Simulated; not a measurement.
## Electronic structure of CmPd₃ in real space

Input file:

```
crystal:
  lattice:
    - [4.147, 0.0, 0.0]
    - [0.0, 4.147, 0.0]
    - [0.0, 0.0, 4.147]
  atoms:
    - { symbol: Cm, position: [0.004249, 0.002918, -0.004971], spin: 7.0 }
    - { symbol: Pd, position: [0.498527, 0.507711, -0.014567] }
    - { symbol: Pd, position: [0.494859, 0.000517, 0.475085] }
    - { symbol: Pd, position: [-0.009275, 0.509439, 0.492405] }
hamiltonian:
  xc: pbe
  pseudopotentials: { kind: paw }
magnetization:
  spin_polarized: true
kpoints:
  mp_grid: { grid: [7, 7, 7] }
scf:
  occupations: { method: fermi_dirac, width: 0.05 }
output:
  forces: true
  stress: true
  eigenvalues: true
  write_density: true
  write_potential: true
  elf: true
  volumetric_format: npy
```

Launched as:

```sh
dft run input.yaml --threads 2 --pin off --max-ram 5120MiB --backend cpu --events-out ev --progress --plain --runs-dir out
```

Below, planes, directions and counts refer to the conventional cell (a = 4.15 Å, b = 4.15 Å, c = 4.15 Å, α = 90.00°, β = 90.00°, γ = 90.00°).

Space group P1; changed on purpose from its base cell (atoms moved at random by about 0.05 A); not relaxed (largest force 0.4 eV/Å); computed pressure about 2 GPa in this cell; the SCF solution may not be the lowest one; no Hubbard U on the f states and no spin–orbit coupling; spin-polarised.

Theory: Kohn-Sham DFT of a periodic cell, PBE, built-in PAW.

The density is the valence pseudo-density of a PAW calculation; it isn't the true density close to the nuclei.

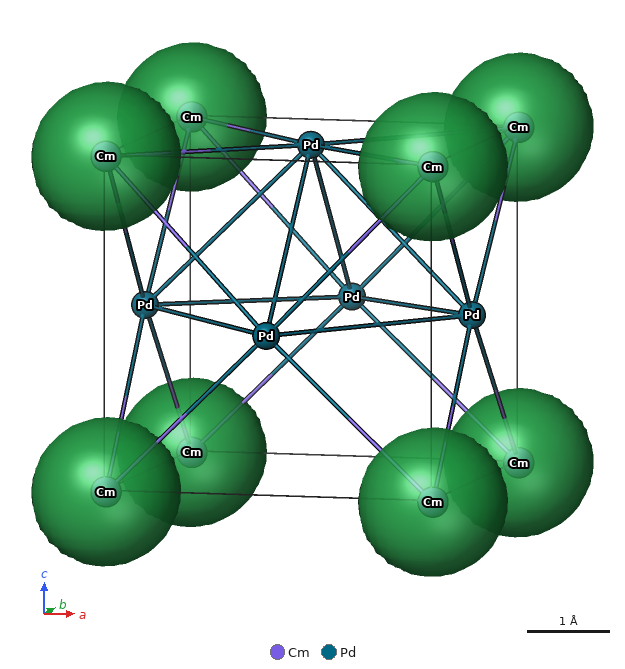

Figure 1. Isosurface of the spin density (up minus down) at +0.4 e/Å³ (green), seen slightly off an axis. Sticks mark near contacts.

> Which atoms carry the moments, and with what signs?

The spin density sits on Cm: +6.6 μB in one cell of 4 atoms: parallel moments, as they must be, since the calculation's own cell holds one magnetic site. The cell of the calculation (4 atoms) carries 7.0 μB of net spin moment.

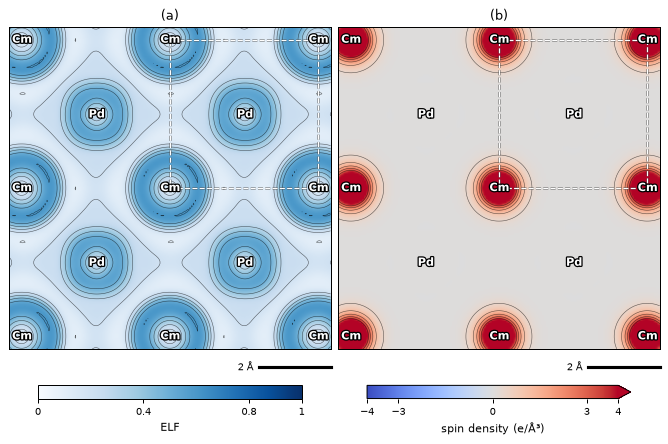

Figure 2. (a) electron localisation function; (b) spin density on the (100) plane of the conventional cell.

> What does the map show?

The plane passes through Cm and Pd nuclei. Cm–Pd (2.91 Å): the ELF is about 0.15 at the midpoint; no shared electron pair shows on this line. Cm–Pd (2.92 Å): the ELF is about 0.15 at the midpoint: no localised pair shows between them. The features right at Cm and Pd lie inside the PAW spheres, where the map follows smoothed inner orbitals and isn't to be read closely.

Cost: the PBE single point behind this (4 atoms in its input) took 2 min (wall time) on 2 threads of Arm Neoverse V1, with a peak memory of 0.94 GiB. The host was shared with other jobs. The program was a development build.
